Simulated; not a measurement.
In doubt: masses and optical values from hybrid runs of this build are listed as unsure (in some of the runs), which bears on the screening that GW takes from such a start.

Consider AlAs (F-43m).

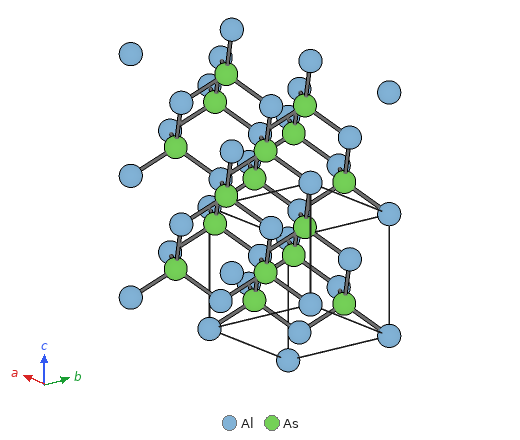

The structure (aluminium light blue, arsenic green). Bonds to atoms that aren't drawn are left out. 2×1×2 conventional cells are drawn. Some periodic images of atoms are drawn too.

It takes space group F-43m (No. 216, cubic). The conventional cell has a = 5.661 Å, b = 5.661 Å, c = 5.661 Å, α = 90.00°, β = 90.00°, γ = 90.00°. Nearest to Al lie 4 As at 2.45 Å. As has 4 Al at 2.45 Å nearest. Farther neighbours are not listed.

```
Al As
1.0
     0.00000    2.83040    2.83040
     2.83040    0.00000    2.83040
     2.83040    2.83040    0.00000
Al As
1 1
Direct
  0.00000 0.00000 0.00000
  0.25000 0.25000 0.25000
```

The cell and positions come from the Crystallography Open Database and are kept as given unless a step says otherwise.

Gaps computed with an electronic-structure code without a self-energy: HSE06 2.09 eV.

Q: What gap should G0W0 on HSE06 give (8×8×8 mesh, 407 empty bands, screening to 250 eV, hard PAW files)?

About 2.50 eV: on its mesh the run moves the gap from 2.08 eV by +0.42 eV. Bands and cutoff are finite, so the gap is not at the basis limit. The miss can reach some tenths of an eV and take either sign; the mesh is an error of its own. The many-body steps are scalar-relativistic: spin-orbit coupling is not in them.

Wall times of the underlying runs (HSE06, AlAs, 2 atoms), all on 1 × NVIDIA H100 80GB HBM3 (shared by up to 6 runs) with 3 threads of AMD EPYC 7R13 (Zen 3), shared host:

| run | k-mesh | cutoff | empty bands | screening cutoff | frequencies | wall time |
| --- | --- | --- | --- | --- | --- | --- |
| SCF and bands | 4×4×4 | 420 eV | – | – | – | 13 s |
| G0W0 | 8×8×8 | 900 eV | 407 | 250 eV | contour deformation | 6.2 min |

[Paths, hosts, dates, memory and timing lines, banners, echoed tables and standing remarks are left out of the program output.]

[Logs are printed without paths, hosts, clocks, repeated set-up lines and the standing remarks that a program may print on its own settings, such as how far it seeks lower states.]

[Runs of the session that timed out or met a known fault of the program may be left out.]

[Cells called generated may have been cut or substituted from an entry of the Crystallography Open Database or the Materials Project.]

[Hosts, paths, dates, database ids (printed as entryN), source tags and the programs' standing remarks are cut or masked in the printed files.]
